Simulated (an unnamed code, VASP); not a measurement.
# Cross-check of ScAl3C3 between VASP and the unnamed code

One calculation is typed for both programs; each brings its own data sets and cutoff. How far apart do they land? The cell is taken from a series of runs on this material, whose earlier steps may have relaxed or scaled it; both programs get it as it stands.

Program: the unnamed code. Level of theory: plane waves, with VASP 6.6.1 beside it; single point at PBEsol. Results are calculated unless marked as measured.

### 1. The structure

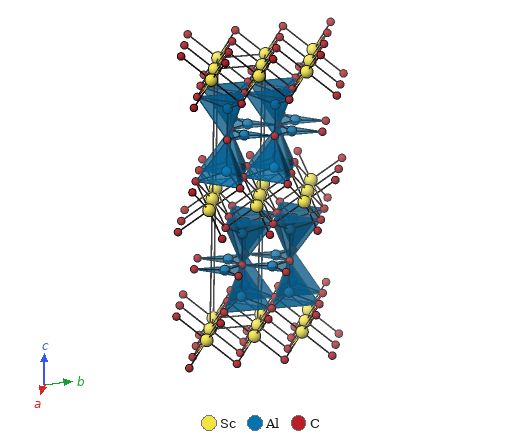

The cell as given, slightly off an axis (scandium yellow, aluminium blue, carbon red). 2×2×1 cells are drawn. Some periodic images of atoms are drawn too.

Coordinates:

```
Sc Al C
1.0
     3.35500    0.00000    0.00000
    -1.67750    2.90552    0.00000
     0.00000    0.00000   16.77600
Sc Al C
2 6 6
Direct
  0.00000 0.00000 0.50000
  0.00000 0.00000 0.00000
  0.66667 0.33333 0.25000
  0.33333 0.66667 0.75000
  0.66667 0.33333 0.87070
  0.33333 0.66667 0.37070
  0.66667 0.33333 0.62930
  0.33333 0.66667 0.12930
  0.66667 0.33333 0.41240
  0.33333 0.66667 0.91240
  0.66667 0.33333 0.08760
  0.33333 0.66667 0.58760
  0.66667 0.33333 0.75000
  0.33333 0.66667 0.25000
```

### 2. VASP: single point, PBEsol

A single point gives forces, pressure and levels at one fixed geometry, so differences don't come from the geometry; what else differs is listed under the comparison.

Lines of VASP's logs that name or quote its potential files are left out.

Input file INCAR:

```
SYSTEM = ScAl3C3
PREC = Accurate
ENCUT = 520
EDIFF = 1E-06
NELM = 100
ISMEAR = -1
SIGMA = 0.02
LREAL = .FALSE.
ALGO = Normal
GGA = PS
NBANDS = 46
LASPH = .TRUE.
LORBIT = 11
LWAVE = .FALSE.
LCHARG = .FALSE.
KPAR = 4
ISIF = 2
```

Input file POSCAR:

```
ScAl3C3
1.0
    3.3550000000      0.0000000000      0.0000000000
   -1.6775000000      2.9055152297      0.0000000000
    0.0000000000      0.0000000000     16.7760000000
Sc Al C
2 6 6
Direct
    0.0000000000      0.0000000000      0.5000000000
    0.0000000000      0.0000000000      0.0000000000
    0.6666666667      0.3333333333      0.2500000000
    0.3333333333      0.6666666667      0.7500000000
    0.6666666667      0.3333333333      0.8707000000
    0.3333333333      0.6666666667      0.3707000000
    0.6666666667      0.3333333333      0.6293000000
    0.3333333333      0.6666666667      0.1293000000
    0.6666666667      0.3333333333      0.4124000000
    0.3333333333      0.6666666667      0.9124000000
    0.6666666667      0.3333333333      0.0876000000
    0.3333333333      0.6666666667      0.5876000000
    0.6666666667      0.3333333333      0.7500000000
    0.3333333333      0.6666666667      0.2500000000
```

Input file KPOINTS:

```
Automatic mesh
0
Gamma
6 6 1
0 0 0
```

PAW data sets: Sc_sv, Al and C (PBE family, release 64).

Run with:

```bash
$ mpirun -np 4 vasp_std
```

Numbers of over 12 decimals in the logs are rounded to 6 here.

Log:

```text
[banner, memory and clock lines left out]
running    4 mpi-ranks, on    1 nodes
 distrk:  each k-point on    1 cores,    4 groups
 distr:  one band on    1 cores,    1 groups

 POSCAR found type information on POSCAR ScAlC
 POSCAR found :  3 types and      14 ions
|                                                                             |
|               ----> ADVICE to this user running VASP <----                  |
|                                                                             |
|     You enforced a specific xc type in the INCAR file but a different       |
|     [... a line on the potential file left out ...]
|     I HOPE YOU KNOW WHAT YOU ARE DOING!                                     |
|                                                                             |

 LDA part: xc-table for (Slater+PW92), standard interpolation
 POSCAR, INCAR and KPOINTS ok, starting setup
 FFT: planning ... GRIDC
 FFT: planning ... GRID_SOFT
 FFT: planning ... GRID
 WAVECAR not read
 entering main loop
       N       E                     dE             d eps       ncg     rms          rms(c)
DAV:   1     0.622629731320E+03    0.62263E+03   -0.25824E+04   644   0.131E+03
DAV:   2    -0.133492428304E+02   -0.63598E+03   -0.60622E+03   652   0.417E+02
DAV:   3    -0.112367107167E+03   -0.99018E+02   -0.93442E+02  1106   0.135E+02
DAV:   4    -0.118266997113E+03   -0.58999E+01   -0.58678E+01  1064   0.357E+01
DAV:   5    -0.118360593982E+03   -0.93597E-01   -0.93408E-01  1048   0.606E+00    0.227E+01
DAV:   6    -0.100837444491E+03    0.17523E+02   -0.66096E+01   984   0.381E+01    0.751E+00
DAV:   7    -0.100954165500E+03   -0.11672E+00   -0.63491E+00  1016   0.114E+01    0.535E+00
DAV:   8    -0.100797133708E+03    0.15703E+00   -0.38107E-01   968   0.409E+00    0.128E+00
DAV:   9    -0.100788054348E+03    0.90794E-02   -0.52032E-02   976   0.124E+00    0.446E-01
DAV:  10    -0.100784962986E+03    0.30914E-02   -0.12356E-02   920   0.515E-01    0.244E-01
DAV:  11    -0.100785187713E+03   -0.22473E-03   -0.88221E-03  1016   0.547E-01    0.114E-01
DAV:  12    -0.100784930022E+03    0.25769E-03   -0.13588E-03  1048   0.195E-01    0.537E-02
DAV:  13    -0.100784909154E+03    0.20867E-04   -0.41953E-04   960   0.800E-02    0.194E-02
DAV:  14    -0.100784906978E+03    0.21762E-05   -0.30166E-05  1040   0.525E-02    0.708E-03
DAV:  15    -0.100784906222E+03    0.75666E-06   -0.52526E-06   728   0.119E-02
   1 F= -.10078491E+03 E0= -.10078378E+03  d E =-.225600E-02
```

Hardware: 4 MPI ranks of Intel Xeon Platinum 8259CL at 2.50GHz (Skylake/Cascade Lake), shared host.

OUTCAR, selected parts (step 2):

```text
ion  position               nearest neighbor table
   1  0.000  0.000  0.500-   9 2.43  12 2.43   9 2.43  12 2.43   9 2.43  12 2.43   6 2.91   7 2.91
                             6 2.91   7 2.91   7 2.91   6 2.91
   2  0.000  0.000  0.000-  10 2.43  11 2.43  11 2.43  10 2.43  11 2.43  10 2.43   5 2.91   8 2.91
                             8 2.91   5 2.91   5 2.91   8 2.91
   3  0.667  0.333  0.250-  14 1.94  14 1.94  14 1.94   8 2.80   6 2.80   8 2.80   6 2.80   6 2.80
                             8 2.80
   4  0.333  0.667  0.750-  13 1.94  13 1.94  13 1.94   7 2.80   5 2.80   7 2.80   5 2.80   5 2.80
                             7 2.80
   5  0.667  0.333  0.871-  13 2.02  10 2.06  10 2.06  10 2.06   4 2.80   4 2.80   4 2.80   2 2.91
                             2 2.91   2 2.91
   6  0.333  0.667  0.371-  14 2.02   9 2.06   9 2.06   9 2.06   3 2.80   3 2.80   3 2.80   1 2.91
                             1 2.91   1 2.91
   7  0.667  0.333  0.629-  13 2.02  12 2.06  12 2.06  12 2.06   4 2.80   4 2.80   4 2.80   1 2.91
                             1 2.91   1 2.91
   8  0.333  0.667  0.129-  14 2.02  11 2.06  11 2.06  11 2.06   3 2.80   3 2.80   3 2.80   2 2.91
                             2 2.91   2 2.91
   9  0.667  0.333  0.412-   6 2.06   6 2.06   6 2.06   1 2.43   1 2.43   1 2.43
  10  0.333  0.667  0.912-   5 2.06   5 2.06   5 2.06   2 2.43   2 2.43   2 2.43
  11  0.667  0.333  0.088-   8 2.06   8 2.06   8 2.06   2 2.43   2 2.43   2 2.43
  12  0.333  0.667  0.588-   7 2.06   7 2.06   7 2.06   1 2.43   1 2.43   1 2.43
  13  0.667  0.333  0.750-   4 1.94   4 1.94   4 1.94   7 2.02   5 2.02
  14  0.333  0.667  0.250-   3 1.94   3 1.94   3 1.94   8 2.02   6 2.02

  LATTYP: Found a hexagonal cell.
 ALAT       =     3.3550000000
 C/A-ratio  =     5.0002980626

 Subroutine GETGRP returns: Found 24 space group operations
 (whereof 12 operations were pure point group operations)

The static configuration has the point symmetry D_3d.
 The point group associated with its full space group is D_6h.

 Found      7 irreducible k-points:

   k-points           NKPTS =      7   k-points in BZ     NKDIM =      7   number of bands    NBANDS=     46

   dimension x,y,z NGX =    28 NGY =   28 NGZ =  126
   dimension x,y,z NGXF=    56 NGYF=   56 NGZF=  252

   ENCUT  =  520.0 eV  38.22 Ry    6.18 a.u.   6.24  6.24 31.19*2*pi/ulx,y,z

   NELECT =      64.0000    total number of electrons

 k-points in reciprocal lattice and weights: Automatic mesh
   0.00000000  0.00000000  0.00000000       0.028
   0.16666667  0.00000000  0.00000000       0.167
   0.33333333  0.00000000  0.00000000       0.167
   0.50000000 -0.00000000  0.00000000       0.083
   0.16666667  0.16666667  0.00000000       0.167
   0.33333333  0.16666667  0.00000000       0.333
   0.33333333  0.33333333  0.00000000       0.056

 average (electrostatic) potential at core
       1 -43.0496       2 -43.0496       3 -71.9601       4 -71.9601       5 -71.9851
       6 -71.9851       7 -71.9851       8 -71.9851       9 -46.3449      10 -46.3449
      11 -46.3449      12 -46.3449      13 -46.0594      14 -46.0594

 E-fermi :   7.3202

 k-point     1 :       0.0000    0.0000    0.0000
  band No.  band energies     occupation
    ...
     27       6.0521      2.00000
     28       6.8906      2.00000
     29       6.8906      2.00000
     30       7.0255      2.00000
     31       7.0255      2.00000
     32       7.3879      0.06563
     33       9.0703      0.00000
     34       9.3577      0.00000
     35       9.3577      0.00000
     36       9.3611      0.00000
    ...

 k-point     2 :       0.1667    0.0000    0.0000
  band No.  band energies     occupation
    ...
     28       5.9691      2.00000
     29       6.2309      2.00000
     30       6.2693      2.00000
     31       6.5637      2.00000
     32       6.9188      2.00000
     33       8.7774      0.00000
     34       8.9119      0.00000
     35       9.7066      0.00000
     36       9.9588      0.00000
     37       9.9653      0.00000
    ...

 k-point     3 :       0.3333    0.0000    0.0000
  band No.  band energies     occupation
    ...
     28       5.6533      2.00000
     29       5.6955      2.00000
     30       5.9520      2.00000
     31       6.0694      2.00000
     32       6.1339      2.00000
     33       7.7401      0.00000
     34       8.0249      0.00000
     35       9.7541      0.00000
     36      10.2741      0.00000
     37      10.6898      0.00000
    ...

  Total       -1.7379908     -1.7379908     -3.3432442      0.0000000     -0.0000000      0.0000000
  in kB      -17.0276202    -17.0276202    -32.7547721      0.0000000     -0.0000000      0.0000000
  external PRESSURE =     -22.2700042 kB  Pullay stress =       0.0000000 kB

  energy-cutoff  :      520.00
  volume of cell :      163.53
      direct lattice vectors                 reciprocal lattice vectors
     3.355000000  0.000000000  0.000000000     0.298062593  0.172086518  0.000000000
    -1.677500000  2.905515230  0.000000000     0.000000000  0.344173037  0.000000000
     0.000000000  0.000000000 16.776000000     0.000000000  0.000000000  0.059608965

 POSITION                                       TOTAL-FORCE (eV/Angst)
 -----------------------------------------------------------------------------------
      0.00000      0.00000      8.38800         0.000000     -0.000000     -0.000000
      0.00000      0.00000      0.00000         0.000000     -0.000000     -0.000000
      1.67750      0.96851      4.19400         0.000000      0.000000     -0.000000
     -0.00000      1.93701     12.58200        -0.000000     -0.000000     -0.000000
      1.67750      0.96851     14.60686         0.000000     -0.000000      0.025357
     -0.00000      1.93701      6.21886         0.000000     -0.000000      0.025357
      1.67750      0.96851     10.55714        -0.000000     -0.000000     -0.025357
     -0.00000      1.93701      2.16914         0.000000      0.000000     -0.025357
      1.67750      0.96851      6.91842        -0.000000      0.000000      0.255768
     -0.00000      1.93701     15.30642         0.000000     -0.000000      0.255768
      1.67750      0.96851      1.46958        -0.000000      0.000000     -0.255768
     -0.00000      1.93701      9.85758        -0.000000     -0.000000     -0.255768
      1.67750      0.96851     12.58200         0.000000      0.000000     -0.000000
     -0.00000      1.93701      4.19400         0.000000     -0.000000     -0.000000
 -----------------------------------------------------------------------------------
    total drift:                                0.000000      0.000000      0.000000

  FREE ENERGIE OF THE ION-ELECTRON SYSTEM (eV)
  ---------------------------------------------------
  free  energy   TOTEN  =      -100.7849062216 eV

  energy  without entropy=     -100.7826502247  energy(sigma->0) =     -100.78377822

 total charge
# of ion       s       p       d       tot
------------------------------------------
    1        2.198   6.215   1.094   9.507
    2        2.198   6.215   1.094   9.507
    3        0.397   0.438   0.000   0.836
    4        0.397   0.438   0.000   0.836
    5        0.370   0.437   0.000   0.807
    6        0.370   0.437   0.000   0.807
    7        0.370   0.437   0.000   0.807
    8        0.370   0.437   0.000   0.807
    9        0.836   1.526   0.000   2.362
   10        0.836   1.526   0.000   2.362
   11        0.836   1.526   0.000   2.362
   12        0.836   1.526   0.000   2.362
   13        0.840   1.680   0.000   2.520
   14        0.840   1.680   0.000   2.520
--------------------------------------------------
tot         11.698  24.519   2.189  38.405

[... 3 further parts left out ...]
```

The run ends at a pressure of -2.23 GPa, with forces up to 0.26 eV/Å.

(Continued in part 2 of 2.)

[Lines on the potential files, build, host, timing and source positions are cut from VASP's logs without a mark.]

[Logs are printed without paths, hosts, clocks, repeated set-up lines and the standing remarks that a program may print on its own settings, such as how far it seeks lower states.]

[Hosts, paths, dates, database ids (printed as entryN), source tags and the programs' standing remarks are cut or masked in the printed files.]
